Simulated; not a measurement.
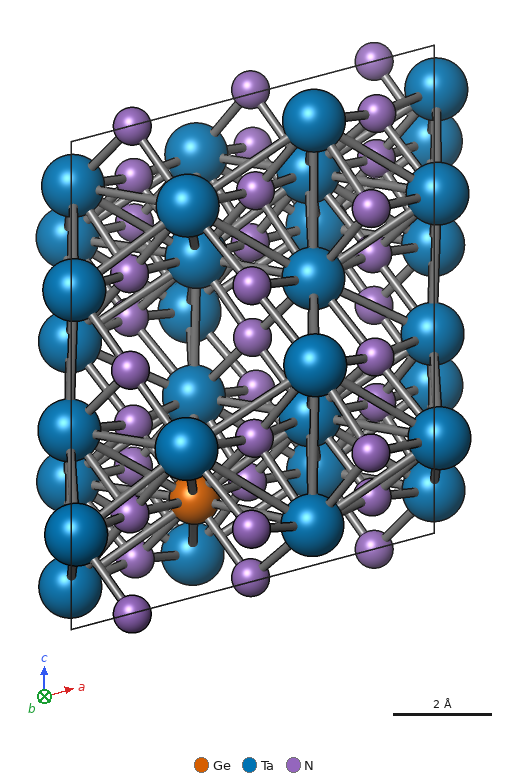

**Figure 1.** The structure (ball-and-stick view of the cell of the calculation, along the b axis). An atom can appear more than once, as a periodic image.

## Single-point calculation of Ta23GeN30 (charge −1) (part 1 of 3)

- system: Ta23GeN30 (defect cell, 54 atoms in the cell, total charge −1)
- method: DFT PBE, scalar-relativistic, plane waves, PAW, spin-polarised

The structure derives from a Materials Project entry.

## Log
```
Engine: dft, x86_64-unknown-linux-gnu
Pseudopotentials: kind: paw
Pseudopotential: Ge, paw, valence charge 14, recommended cutoff 420 eV (normal), Ge.paw
Pseudopotential: Ta, paw, valence charge 13, recommended cutoff 420 eV (normal), Ta.paw
Pseudopotential: N, paw, valence charge 5, recommended cutoff 420 eV (normal), N.paw
Functional definition: PBE
  parameter kappa = 0.804
  parameter beta = 0.06672455060314922
  exchange = pbe_x(kappa = kappa, mu = beta*pi^2/3)
  correlation = pbe_c(beta = beta)
Crystal: 54 atoms, lattice volume = 605.741 Å³
Basis set: ecut = 420 eV, 11849 PW (Γ), exchange–correlation on 108×108×144 points (8 copies of the dense FFT grid, shifted against one another)
Bands: 287, of which v1, the nominal top of the filled ones, is band 232 counted from 1 (231 counted from 0)
Symmetry: 1 space group operations
Space group: P1 (ITA 1), of the structure as read, at distance tolerance 8.5e-5 Å
Magnetic group: BNS 1.1 (UNI 1), of the structure as read, at distance tolerance 8.5e-5 Å
k-points: 4
Non-local potential: Ge, projectors of the file, l = 0: 2, l = 1: 2, l = 2: 3, l = 3: 1
Non-local potential: Ta, projectors of the file, l = 0: 3, l = 1: 2, l = 2: 2, l = 3: 1
Non-local potential: N, projectors of the file, l = 0: 2, l = 1: 2, l = 2: 1
PAW form: soft (Blöchl's): semilocal exchange-correlation on the pseudo side does not see the compensation charge
PAW one-centre angular grid: Ge, 590 points (default); XC on 64 Gauss nodes
PAW one-centre angular grid: Ta, 590 points (default); XC on 64 Gauss nodes
PAW one-centre angular grid: N, 110 points (default); XC on 64 Gauss nodes
Initial density: superposition of atomic densities (chi_scale 0.1, normalization cell, long waves kept (reshape's long-wave potential 0.41 eV rms))
Starting moments: Σ|m| = 1.4 μB on 7 of 54 sites
Initial wavefunctions: pseudopotential atomic-orbital guess
Functional: x = pbe(κ = 0.804, μ = 0.2195149727645171), c = pbe(β = 0.06672455060314922)
SCF iter   1: F=—  HF=-244294.114884 eV  |F-HF|=—  |Δ(HF+E_count)|=         —  Δρ=4.14e-2 (↑4.14e-2 ↓3.91e-2)  dr2=1.24e2  dr2_m=1.05e-1  M=0.044 μB ∫|m|=0.224 μB  β_m=0.30  ethr=3.10e-3  ⟨swp⟩=6.0  Hψ=8580  notcnv=0  defer=145
Mixer restart at iter 1: flushing history
preconditioner: auto → Kerker (q_TF=auto, 2.610 Å⁻¹)  [metal: Δε(μ)=0.046 eV  Ē_g=10.271 eV  σ=0.050 eV  W_gap=0.48  n_scr=190 (ndim 8)  ℏωp=25.2 eV  f_vac=0.000  D(μ)=11.05/eV (n_scr^D=60)]
spin=Collinear: Kerker preconditioning applied to the charge; magnetization (m = ρ↑ − ρ↓) channel mixes plain (no charge-response kernel on spin).
SCF iter   2: F=—  HF=-244287.827097 eV  |F-HF|=—  |Δ(HF+E_count)|=    6.29e0  Δρ=2.58e-2 (↑2.58e-2 ↓2.48e-2)  dr2=5.88e1  dr2_m=5.85e-2  M=0.001 μB ∫|m|=0.182 μB  β_m=0.52  ethr=3.10e-3  ⟨swp⟩=2.0  Hψ=3812  notcnv=0  defer=396
preconditioner: auto → Resta (q_TF=auto, 2.610 Å⁻¹)  ε∞=7.2  [insulator: Δε(μ)=0.169 eV  Ē_g=10.161 eV  σ=0.050 eV  W_gap=0.98  n_scr=190 (ndim 8)  ℏωp=25.2 eV  f_vac=0.000  D(μ)=0.69/eV (n_scr^D=0)  ε∞_Penn≈7.2]
spin=Collinear: Resta preconditioning applied to the charge; magnetization (m = ρ↑ − ρ↓) channel mixes plain (no charge-response kernel on spin).
SCF iter   3: F=—  HF=-244291.134607 eV  |F-HF|=—  |Δ(HF+E_count)|=    3.31e0  Δρ=1.07e-2 (↑1.01e-2 ↓1.07e-2)  dr2=4.28e0  dr2_m=4.13e-3  M=0.000 μB ∫|m|=0.114 μB  β_m=0.60  ethr=3.10e-3  ⟨swp⟩=4.1  Hψ=3510  notcnv=0  defer=396
SCF iter   4: F=—  HF=-244292.543353 eV  |F-HF|=—  |Δ(HF+E_count)|=    1.41e0  Δρ=5.39e-3 (↑5.21e-3 ↓5.39e-3)  dr2=1.15e0  dr2_m=1.05e-3  M=0.002 μB ∫|m|=0.043 μB  β_m=0.71  ethr=9.23e-4  ⟨swp⟩=3.6  Hψ=3591  notcnv=0  defer=382
SCF iter   5: F=—  HF=-244292.830016 eV  |F-HF|=—  |Δ(HF+E_count)|=   2.87e-1  Δρ=2.07e-3 (↑2.07e-3 ↓2.02e-3)  dr2=1.49e-1  dr2_m=2.57e-5  M=-0.001 μB ∫|m|=0.016 μB  β_m=0.80  ethr=2.48e-4  ⟨swp⟩=2.0  Hψ=3474  notcnv=0  defer=382
SCF iter   6: F=—  HF=-244292.867028 eV  |F-HF|=—  |Δ(HF+E_count)|=   3.70e-2  Δρ=9.19e-4 (↑9.19e-4 ↓9.16e-4)  dr2=6.25e-2  dr2_m=1.79e-6  M=-0.001 μB ∫|m|=0.005 μB  β_m=0.77  ethr=3.21e-5  ⟨swp⟩=2.0  Hψ=3185  notcnv=0  defer=382
SCF iter   7: F=—  HF=-244292.869366 eV  |F-HF|=—  |Δ(HF+E_count)|=   2.34e-3  Δρ=3.97e-4 (↑3.97e-4 ↓3.96e-4)  dr2=1.06e-2  dr2_m=5.53e-7  M=-0.001 μB ∫|m|=0.001 μB  β_m=0.82  ethr=1.35e-5  ⟨swp⟩=2.0  Hψ=2992  notcnv=0  defer=382
SCF iter   8: F=—  HF=-244292.871722 eV  |F-HF|=—  |Δ(HF+E_count)|=   2.36e-3  Δρ=2.13e-4 (↑2.09e-4 ↓2.13e-4)  dr2=2.66e-3  dr2_m=2.75e-7  M=-0.000 μB ∫|m|=0.001 μB  β_m=0.85  ethr=2.28e-6  ⟨swp⟩=2.0  Hψ=3010  notcnv=0  defer=382
SCF iter   9: F=—  HF=-244292.872746 eV  |F-HF|=—  |Δ(HF+E_count)|=   1.02e-3  Δρ=8.66e-5 (↑8.66e-5 ↓8.63e-5)  dr2=4.46e-4  dr2_m=3.05e-8  M=0.000 μB ∫|m|=0.000 μB  β_m=0.81  ethr=5.72e-7  ⟨swp⟩=2.0  Hψ=3255  notcnv=0  defer=382
SCF iter  10: F=—  HF=-244292.872857 eV  |F-HF|=—  |Δ(HF+E_count)|=   1.10e-4  Δρ=4.82e-5 (↑4.82e-5 ↓4.78e-5)  dr2=1.11e-4  dr2_m=3.74e-9  M=0.000 μB ∫|m|=0.000 μB  β_m=0.71  ethr=9.61e-8  ⟨swp⟩=2.0  Hψ=3367  notcnv=0  defer=382
SCF iter  11: F=—  HF=-244292.872878 eV  |F-HF|=—  |Δ(HF+E_count)|=   2.16e-5  Δρ=1.61e-5 (↑1.61e-5 ↓1.60e-5)  dr2=6.79e-6  dr2_m=1.94e-9  M=0.000 μB ∫|m|=0.000 μB  β_m=0.85  ethr=2.40e-8  ⟨swp⟩=2.0  Hψ=3149  notcnv=0  defer=382
SCF iter  12: F=—  HF=-244292.872892 eV  |F-HF|=—  |Δ(HF+E_count)|=   1.40e-5  Δρ=8.69e-6 (↑8.61e-6 ↓8.69e-6)  dr2=3.90e-6  dr2_m=2.28e-10  M=0.000 μB ∫|m|=0.000 μB  β_m=0.75  ethr=1.46e-9  ⟨swp⟩=2.8  Hψ=3424  notcnv=0  defer=382
SCF iter  13: F=—  HF=-244292.872893 eV  |F-HF|=—  |Δ(HF+E_count)|=   4.31e-7  Δρ=2.63e-6 (↑2.60e-6 ↓2.63e-6)  dr2=2.99e-7  dr2_m=2.32e-11  M=0.000 μB ∫|m|=0.000 μB  β_m=0.78  ethr=8.40e-10  ⟨swp⟩=2.0  Hψ=3168  notcnv=0  defer=382
SCF iter  14: F=—  HF=-244292.872893 eV  |F-HF|=—  |Δ(HF+E_count)|=   1.38e-7  Δρ=1.22e-6 (↑1.22e-6 ↓1.21e-6)  dr2=1.27e-7  dr2_m=2.86e-12  M=0.000 μB ∫|m|=0.000 μB  β_m=0.74  ethr=6.44e-11  ⟨swp⟩=2.0  Hψ=3408  notcnv=0  defer=382
SCF iter  15: F=-244292.872893 eV  HF=-244292.872893 eV  |F-HF|=1.48e-9  |Δ(HF+E_count)|=   6.23e-9  Δρ=5.55e-7 (↑5.55e-7 ↓5.52e-7)  dr2=1.14e-8  dr2_m=9.84e-13  M=0.000 μB ∫|m|=0.000 μB  ethr=2.16e-11  ⟨swp⟩=14.2  Hψ=10340  notcnv=0
SCF 1 converged in 15 iterations: F = -244292.872893 eV  dr2 = 1.14e-8
  greatest PAW one-centre occupation: 0.999 electrons in one spin orbital (limit 2), on the Ta atom at site 14 (counted from 0), in its partial waves of l = 0
```

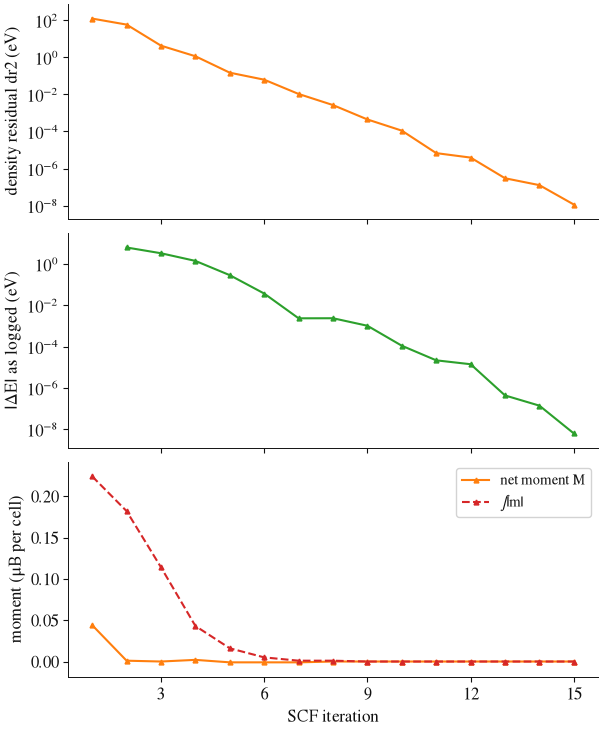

**Figure 2.** Convergence of the self-consistent field: density residual dr2, size of the energy change and magnetic moment against the SCF iteration. The residual falls at every step. The net moment stays at 0.0 μB per cell, and ∫|m| falls to zero.

```
WARN: the starting moments were not kept: the SCF closed with an absolute magnetisation of 6.0e-6 μB, where they sum to 1.4 μB in size (7 sites). That is at most 0.1 of that sum. Measured as dr2_m measures the in/out step, that magnetisation stands 4.5e-13 eV from none, at or under the dr2_threshold of 1.0e-7 eV: it is no larger than a step whose dr2_m would equal this threshold. The system may hold no moment; this SCF shows only that its start led to no more than that. To try another start: raise the starting moments (crystal.atoms[].spin, magnetization.per_species, magnetization.initial_magnetization, or on a non-collinear deck that types none of these the spinor_matrix: blocks that start its atoms; where the total moment is fixed, keep their sum and leave initial_magnetization as it is; typed ones take the place of any that the run laid by itself, positive ones on a crystal's lanthanoids without a Hubbard term where scf.initial_density.shell_occupations: [] is typed) or, if the notice of its spin-set hold's release reads "site moments contracting" or "site moments show no strong build", lengthen the hold (scf.mixing.spin_hold: { on: { confirm: 4 } }). Each may lead to a state that holds a moment. A second SCF, from the converged charge density, with the starting moments and any scf.initial_density.shell_occupations laid on it anew, would have followed, and was not run: the deck does not ask for one (magnetization.retry_lost_moments is false, the default). To let it run, set magnetization.retry_lost_moments: true and run the deck again, where that key's refused combinations let it; where memory then withholds it, that run's warning says so.
SCF converged after 15 iterations
Magnetization: 0.0000 μB (232.0000 up, 232.0000 down)
Absolute magnetization: 0.0000 μB (∫|ρ↑−ρ↓|, with the PAW one-centre terms)
Spin contamination: 0.0000 ħ² per cell (⟨S²⟩ above its minimum at these occupations)
Per-site moments (μB) at R_I (Å): [(1.7868230081574915e-7, 0.8521196155849009), (-7.249984764797247e-8, 0.8598929625375364), (8.68788810696288e-8, 0.8550564924797921), (-4.789815363326174e-8, 0.8580884319344825), (1.037537567401472e-8, 0.8532707143126849), (1.6070008240541383e-8, 0.8601273554426929), (1.3622076291354112e-7, 0.8433763954585801), (-2.5245220238950555e-8, 0.8564668432823358), (1.1544651355158123e-7, 0.8566737324767459), (6.949015767543982e-8, 0.8606662971389849), (8.63960698852851e-8, 0.8552632195047485), (-5.8065903965297544e-8, 0.8540676465721535), (3.216099390008207e-8, 0.8549618624382148), (-4.6741425383586237e-8, 0.8571420072594285), (-4.702743526376469e-8, 0.8572102006109866), (-9.640619946140377e-8, 0.8607337630295538), (7.289113581821907e-8, 0.8534783719045562), (1.0397830607862181e-7, 0.8352448048631889), (-6.336930869381229e-8, 0.8634775729711136), (-5.1191815844664005e-8, 0.8580728915905982), (1.8296626448807794e-7, 0.8558946885926324), (8.770157487565642e-8, 0.8540886669336), (6.011321700763756e-8, 0.8517644188332822), (-2.0530062660134485e-8, 0.885400605701364), (2.0747896845059537e-9, 0.8352448048631889), (3.917732771030453e-8, 0.8517644188332822), (-4.510787248461587e-9, 0.8550564924797921), (3.569036902615477e-8, 0.8549618624382148), (-4.5686757394700634e-8, 0.8532707143126849), (-9.428416138296456e-9, 0.8540676465721535), (-6.457854145075281e-9, 0.8549871566613645), (5.458206757796439e-8, 0.8796224492270934), (-5.37631967522068e-8, 0.8680630815881724), (5.492895199975429e-9, 0.8948327104439086), (8.914811387679003e-9, 0.8880716791756643), (6.8872607228409e-8, 0.8710697240498255), (4.849033636465007e-8, 0.8683102969074907), (7.208250613087656e-8, 0.8851338374033917), (1.7841155981726344e-8, 0.8773912470003478), (7.877264770828733e-8, 0.891010555403317), (3.3266391556221275e-8, 0.8713428102645812), (-3.0686375210922415e-9, 0.8764236863229665), (3.950086066399776e-9, 0.8861346878483225), (2.9295051838959153e-8, 0.8833494999455044), (5.082596614880825e-8, 0.8617527210761898), (3.9331716383674426e-8, 0.8846561532416046), (3.175680321747928e-8, 0.8562007385660242), (6.450147952228316e-8, 0.8779544253866697), (1.0966496388980286e-7, 0.8614527288895635), (6.632841731919412e-9, 0.8658105954677613), (-1.2506623390950017e-8, 0.8700940366274211), (1.593205225521101e-8, 0.8882437352390714), (4.417871944882938e-8, 0.8626572045048424), (2.1144986471593932e-8, 0.8860044294616806)]
Free energy (F): -244292.872893 eV
Harris-Foulkes:  -244292.872893 eV  (|F-HF|=1.48e-9)
Internal energy: -244292.861475 eV  (E = F + TS)
E sigma→0 (E₀):  -244292.867184 eV
Entropy (-TS):   -0.011418 eV (-0.211 meV/atom)
Fermi energy:    17.897318 eV
--- Per-component energies (eV) ---
  E_band       = -2107.203335
  E_kinetic    = 12518.422635
  E_local      = -21156.531767  (includes V_loc(G=0)·N_el)
  E_nonlocal   = 2121.726757
  E_hartree    = 7502.010738
  E_xc         = -6938.243446
  E_vxc        = -7097.057814  (∫ρ·V_xc dr)
  E_paw        = -198969.376725  (= ΣΔE_a)
  E_vpaw       = -3497.791436  (= ΣTr[D̂ρ^β])
  E_aug_tail   = 0.006796  (compensation charges beyond the density's cutoff)
  E_ewald      = -39370.876462
  E_smearing   = -0.011418  (= −TS)
  E_closure    = -0.000000  (closes the sum)
  E_deformation_potential = -24.664222  (in the stress; not in F)
  Σ components = -244292.872893   (vs F -244292.872893, Δ=0.00e0)
--- Forces (eV/Å), atoms counted from 1 ---
  atom   1  Ge     0.01574103    -0.00096221    -0.03161031
  atom   2  Ta     0.04526720    -0.12285094    -0.02856592
  atom   3  Ta    -0.09398247    -0.00666821     0.02632151
  atom   4  Ta    -0.06088055    -0.09257082     0.10349993
  atom   5  Ta     0.06318440    -0.02972169    -0.07413345
  atom   6  Ta     0.06068272    -0.01811426    -0.02685367
  atom   7  Ta     0.12214024    -0.02368577     0.06523457
  atom   8  Ta    -0.05782880     0.00952922     0.19530800
  atom   9  Ta     0.06635697    -0.06068474    -0.03205799
  atom  10  Ta    -0.24389916    -0.05508474     0.06611187
  atom  11  Ta     0.32215217    -0.11730037     0.02282982
  atom  12  Ta     0.01463772     0.01205690    -0.15791478
  atom  13  Ta     0.07535365     0.24063163     0.05341712
  atom  14  Ta     0.08790006     0.01599112    -0.01519251
  atom  15  Ta    -0.01786770    -0.06839300    -0.07670440
  atom  16  Ta     0.04429487     0.02138962    -0.03301539
  atom  17  Ta    -0.13480302     0.01915562     0.04295861
  atom  18  Ta     0.03789823     0.03821044     0.01788205
  atom  19  Ta     0.01137725    -0.00841033    -0.00833246
  atom  20  Ta     0.04004560     0.09191174     0.04562589
  atom  21  Ta     0.06895595     0.07842719     0.00445059
  atom  22  Ta    -0.28202000    -0.11032496    -0.04881225
  atom  23  Ta     0.06268487    -0.07633128    -0.03984644
  atom  24  Ta    -0.17448720    -0.04181690     0.07066272
  atom  25  N     -0.08489199    -0.12691050    -0.02563031
  atom  26  N     -0.06309516    -0.03104829     0.02626749
  atom  27  N     -0.05314959     0.03765973     0.01141815
  atom  28  N      0.09096813    -0.12884702    -0.02809866
  atom  29  N     -0.07725558    -0.02181244     0.00631984
  atom  30  N     -0.00763800    -0.06601342    -0.02069158
  atom  31  N     -0.15628577     0.01757951     0.03201732
  atom  32  N      0.00113199     0.04423352     0.02922536
  atom  33  N     -0.06796437     0.01252758    -0.02087867
  atom  34  N     -0.04846154     0.03878391    -0.04776777
  atom  35  N     -0.02317341     0.02685865    -0.00144080
  atom  36  N      0.01650793     0.03065907    -0.02397609
  atom  37  N      0.10929497    -0.06555525     0.07050986
  atom  38  N      0.13700388     0.08708996    -0.08563794
  atom  39  N     -0.01698538     0.03263165    -0.02928601
  atom  40  N      0.08166159     0.08911442    -0.07847590
  atom  41  N     -0.00998349    -0.02516823     0.06140217
  atom  42  N      0.08142877     0.02283444     0.07453392
  atom  43  N     -0.01122475    -0.03949994    -0.03962739
  atom  44  N      0.00604369    -0.01025173    -0.00049999
  atom  45  N     -0.01294765    -0.00025295     0.06994385
  atom  46  N      0.00090804     0.04676770    -0.00980404
  atom  47  N     -0.11293764     0.04948029    -0.13644793
  atom  48  N     -0.02813132    -0.02872818     0.03207309
  atom  49  N      0.23137041     0.38036648     0.05843193
  atom  50  N     -0.00705574     0.01586056    -0.03363476
  atom  51  N     -0.00023250    -0.08136148    -0.01874681
  atom  52  N      0.00476996     0.05318433    -0.00061103
  atom  53  N     -0.06665435    -0.05658250    -0.00171246
  atom  54  N      0.01405529     0.00202456    -0.01043773
  max |Σ_I F_I| component: 1.95e-5 eV/Å
--- Band table (eV; the first three rows and the last of 8) ---
  k-point 0 ↑: bands = ["-51.4224", "-51.4133", "-51.4005", "-51.3951", "-51.3871", "-51.3613", "-51.3561", "-51.3404", "-51.3269", "-51.3246", ... 77 levels left out ..., "-17.5231", "-17.5181", "-17.5049", "-17.3829", "-17.3149", "-7.7665", "-7.7499", "-7.6964", "-7.6910", "-7.6884", "-0.0282", "0.8499", "1.3792", "1.4792", "1.6290", "1.6549", "1.6877", "1.7667", "1.7849", "1.8259", "1.9117", "1.9290", "1.9384", "1.9733", "1.9814", "2.0616", "2.1200", "2.1317", "2.2368",
      "2.2805", "2.2960", "2.3236", "2.3696", "2.4263", "2.5336", "2.6060", "2.6735", "2.7188", "2.8699", "3.0620", "8.1983", "9.4103", "9.5433", "9.5567", "9.7660", "9.8038", "9.9286", "9.9776", "10.0807", "10.2083", "10.2743", "10.3262", "10.3690", "10.4695", "10.4768", "10.5568", "10.6140", "10.6240", "10.6797", "10.7622", "10.8310", "10.8663", "10.9861", "11.0983", "11.1585", "11.2462", "11.2732", "11.3302", "11.3525",
      "11.4216", "11.4888", "11.5131", "11.5423", "11.5816", "11.5914", "11.6575", "11.6916", "11.7158", "11.7469", "11.7946", "11.8465", "11.8733", "11.9249", "12.0028", "12.0709", "12.0886", "12.1536", "12.1956", "12.2241", "12.2470", "12.3491", "12.3707", "12.4003", "12.4294", "12.4905", "12.4965", "12.5942", "12.6607", "12.6984", "12.7519", "12.7877", "12.8034", "12.8403", "12.8719", "12.8981", "12.9646", "12.9829", "13.0232", "13.0959",
      "13.2350", "13.2627", "13.3694", "13.4365", "13.5214", "13.7854", "13.8655", "13.9077", "13.9775", "14.0423", "14.1125", "14.3017", "14.4439", "14.5159", "14.5507", "14.6092", "14.7127", "14.7702", "15.0997", "15.2350", "15.2837", "15.3353", "15.5091", "15.6952", "16.3256", "16.5496", "16.5561", "16.6879", "16.7883", "16.8568", "17.0233", "17.2299", "17.2911", "17.4466", "17.5213", "17.6132", "18.0396", "18.0543", "18.1555", "18.1984",
      "18.3160", "18.4743", "18.5325", "18.7144", "18.7300", "18.8019", "18.9166", "18.9587", "19.0325", "19.0948", "19.1486", "19.2224", "19.4118", "19.5089", "19.5428", "19.5984", "19.6099", "19.6974", "19.7354", "19.7436", "19.7910", "19.8936", "19.9544", "19.9934", "20.0205", "20.1371", "20.1844", "20.2491", "20.2769", "20.3271", "20.4244", "20.5123", "20.6267", "20.7794", "20.8062", "20.8365", "20.9493", "20.9603", "21.0178", "21.0291",
      "21.0508", "21.0818", "21.1315", "21.1464", "21.1980", "21.2580", "21.3073", "21.3784", "21.3904", "21.4280", "21.4873"]
```

Cost: the run behind this (54 atoms in its input) took 3 min of wall time on 8 threads of Intel Xeon Platinum 8259CL (Skylake/Cascade Lake), with a peak memory of 5.2 GiB. Launch command: `dft run input.yaml --threads 8 --pin off --max-ram 16384MiB --backend cpu --events-out ev --progress --plain --runs-dir out`. The host was shared with other jobs. The program was a development build.
